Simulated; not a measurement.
# BaBi₃: phonon widths from electron–phonon coupling

BaBi₃ in the cubic space group Pm3̄m; a = 5.056 Å. Computed with PBEsol: phonons by linear response on 3 × 3 × 3 wavevectors and couplings interpolated to a 16 × 16 × 16 mesh, at the computed lattice constants. The area of each dot shows the half width of that phonon.

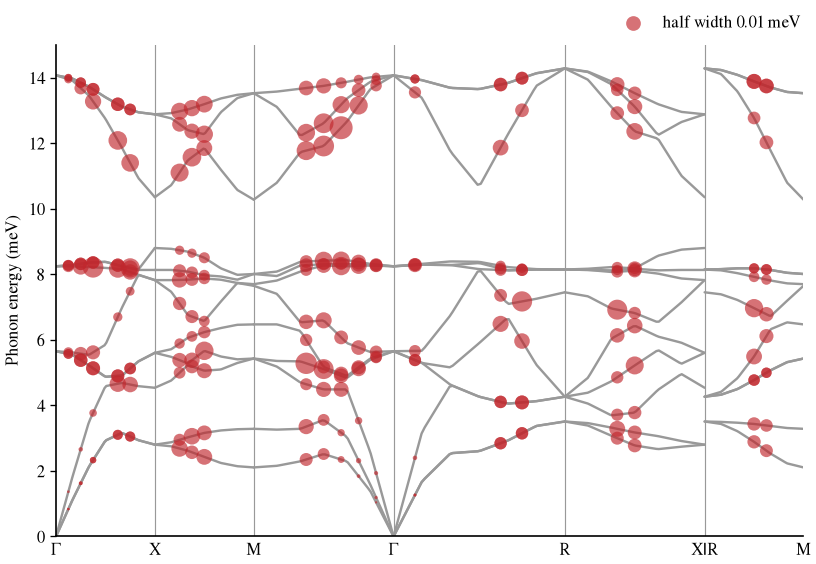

Phonons decay into electron–hole pairs, which gives them a width. The largest half width on these lines is 0.024 meV, for a phonon of 12.5 meV between Γ and M, about 38 % of the way from Γ. Dots stand at the 20 wavevectors for which widths are at hand; bare stretches of the lines say nothing on damping. Summed over the whole zone the coupling constant is λ = 1.12. Halving the mesh of the coupling within this run changes λ by 7 %, so it is settled no better than that.

Spin–orbit coupling is left out; with Bi in the crystal it can change these values noticeably.

The run says nothing on whether this crystal structure is the stable one.

Measured cost: 57 s on 1 × NVIDIA GB200 (shared by up to 2 runs) with 16 threads of Arm Neoverse V2, shared host (DFPT phonons and electron-phonon coupling, PBEsol, BaBi3, 4 atoms, k-mesh 9×9×9, cutoff 420 eV, q-mesh 3×3×3, dense mesh 16×16×16).
